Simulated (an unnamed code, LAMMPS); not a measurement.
# Elastic response of amorphous 29Ga2O3-71GeO2 (mol %) (86 atoms): runs compared

How stiff is amorphous 29Ga2O3-71GeO2 (mol %) (86 atoms), and how do its levels respond to strain?

Computed with the unnamed code: Kohn-Sham DFT, PBE, PAW (set soft_2), plane waves.

**1. The cell as built**

The cell holds 86 atoms: 14 Ga, 17 Ge and 55 O. Cell: a = 11.142 Å, b = 11.142 Å, c = 11.142 Å, α = 90.0°, β = 90.0°, γ = 90.0°. 86 atoms (14 Fe, 17 Ge, 55 O) placed at random at 3.54 g/cm³, melted at 5000 K for 10 ps at fixed volume with the Morse and Coulomb pair potential with partial charges (Pedone, Malavasi, Menziani, Cormack and Segre, J. Phys. Chem. B 110, 11780 (2006)). Quenched from 5000 K to 300 K at 100 K/ps and fixed volume, held 5 ps, then minimised at fixed cell. Then Fe was replaced by Ga and the cell scaled by 1.006 (the potential has no terms for the new elements, so the cell is a start for a DFT relaxation).

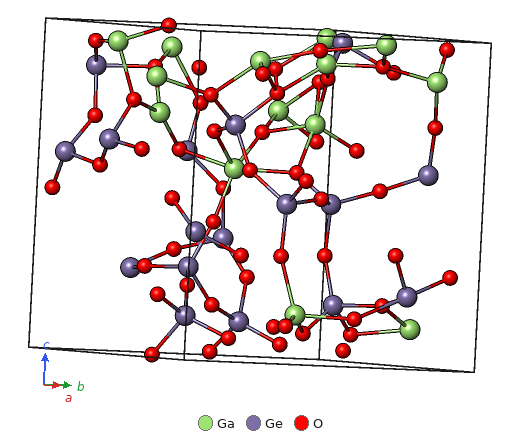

The cell as built. Bonds to atoms that aren't drawn are left out. Some periodic images of atoms are drawn too.

Limits known from the start: The quench rate of 100 K/ps is orders of magnitude faster than experiment, which tends to freeze in extra defects. The starting topology of bonds comes from the classical model, and needn't be the one that DFT or experiment would give. Sampling is at Γ alone.

**2. The reference run**

The reference is a single point at the end of the relaxation.

Every strained cell starts from the geometry of this run, and its atoms are relaxed with the cell held.

Its input, with most atom lines left out:

```yaml
crystal:
  lattice:
    - [10.46766, -0.40125, -0.04625]
    - [-0.40125, 10.83137, 0.07851]
    - [-0.04625, 0.07851, 10.57316]
  atoms:
    - { symbol: Ga, position: [0.9655, 0.66179, 0.97899] }
    - { symbol: Ga, position: [0.6782, 0.96535, 0.1155] }
    - { symbol: Ga, position: [0.77431, 0.35136, 0.91588] }
    - { symbol: Ga, position: [0.44137, 0.72413, 0.68755] }
    - { symbol: Ga, position: [0.8516, 0.39882, 0.19537] }
    - { symbol: Ga, position: [0.11545, 0.90435, 0.94118] }
    - { symbol: Ga, position: [0.256, 0.28403, 0.72446] }
    [... atom lines 8 to 86 left out ...]
kpoints:
  mp_grid: { grid: [1, 1, 1] }
hamiltonian:
  xc: pbe
scf:
  occupations: { method: fermi_dirac, width: 0.05 }
output:
  forces: true
  stress: true
  populations: true
  dos:
    method: { smearing: { sigma: 0.08 } }
    de: 0.1
    projected: { site_lists: { Ga: [Ga], Ge: [Ge], O: [O] } }
  eigenvalues: true
  write_density: true
  write_potential: true
  volumetric_format: npy
  elf: true
```

| Property | Result |
| --- | --- |
| free energy per atom | -1827.7402 eV/atom |
| r.m.s. force component | 0.00557 eV/Å |
| pressure | -0.01362 GPa |

Filled and empty levels are parted by 2.04 eV (at Γ alone); a semilocal functional tends to put such gaps too low. In a disordered cell it changes from sample to sample, and tail or defect levels can set it.

**3. The runs**

Each row is one run, on 4 threads of Intel Xeon Platinum 8488C (Sapphire Rapids), shared host. The free energy is the program's total, comparable only between runs with the same functional, potentials and atoms.

```csv
run,atoms,outcome,"ionic steps, all passes",free energy (eV),time,host memory (GiB)
Single point at the start,86,converged,-,-157173.031,11 s,2.1
Cell and atoms relaxed,86,converged,43,-157185.658,8.8 min,2.1
Single point at the relaxed geometry,86,converged,-,-157185.658,16 s,1.8
Volume -3 %,86,converged,7,-157185.506,65 s,1.8
Volume +3 %,86,converged,9,-157185.473,91 s,1.9
Volume -6 %,86,converged,7,-157184.903,66 s,1.8
Volume +6 %,86,converged,8,-157184.936,94 s,1.9
Volume -10 %,86,converged,12,-157183.252,1.9 min,1.8
Stretched by 1 % along x,86,converged,3,-157185.607,30 s,1.9
Compressed by 1 % along x,86,converged,8,-157185.625,82 s,1.9
Sheared by 2 % in xy,86,converged,5,-157185.611,51 s,1.9
```

In some runs the program notes that the exchange-correlation potential is rough where the density is thin and the SCF threshold is loose for the stress.

**4. Pressure against volume**

Atoms are relaxed at each volume, in the scaled cell.

```csv
volume change (%),volume (Å³/atom),energy change (meV/atom),pressure (GPa),largest move on relaxing (Å),bonds,gap (eV)
-10,12.527,27.97,7.12,0.47,146,2.31
-6,13.083,8.78,3.89,0.32,144,2.22
-3,13.501,1.76,1.62,0.27,144,2.12
+0,13.918,0.00,-0.01,-,141,2.04
+3,14.336,2.16,-1.64,0.16,141,1.80
+6,14.754,8.39,-3.14,0.28,140,1.59
```

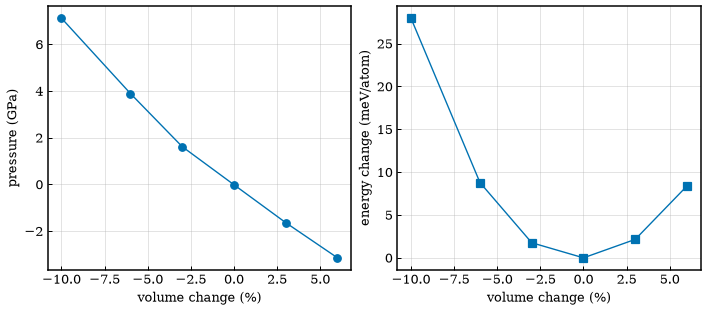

Pressure and energy against volume.

**5. Uniaxial strain and shear**

Stress (GPa, compression positive) less that of the relaxed cell, atoms relaxed:

```csv
strain,xx,yy,zz,xy,energy change (meV/atom)
stretched by 1 % along x,-1.438,-0.488,-0.406,-0.019,0.60
compressed by 1 % along x,1.032,0.352,-0.011,0.016,0.38
sheared by 2 % in xy,-0.122,0.078,-0.020,-0.651,0.54
```

**6. What came out**

The bulk modulus, from the slope of pressure against ln V over the three points nearest the relaxed volume, is 54.2 GPa; between neighbouring points the slope runs 74, 72, 54, 55 and 52 GPa from the smallest volume up, without a steady fall, so no pressure derivative is given. The count of bonds runs from 140 to 146 over the series, so at some points contacts cross the cutoffs. The gap goes from 2.31 eV at the smallest volume to 1.59 eV at the largest, -4.3 eV per unit of ln V by a straight line, on the run's k-points. Stretch and compression disagree (xx stress changes of -1.44 and 1.03 GPa), so C11 is only a mean of unlike responses. In the Cartesian axes of the cell, finite differences give C11 = 124, C12 = 42.0, C13 = 19.7 and C66 = 32.6 GPa (the shear of 2 % is the engineering strain, εxy = 0.01).

**Limits.** Strains are finite and relaxations stop at the force tolerance of the input, which can leave moduli too stiff; they are those of a static cell at zero temperature. Volumes are changed with the cell's shape held, so in an anisotropic solid the modulus lies over the one under free hydrostatic load. The program notes that the SCF threshold of the relaxations is loose for the stress.

The DFT runs together took 19 min of wall time.

[Logs are printed without paths, hosts, clocks, repeated set-up lines and the standing remarks that a program may print on its own settings, such as how far it seeks lower states.]

[Hosts, paths, dates, database ids (printed as entryN), source tags and the programs' standing remarks are cut or masked in the printed files.]
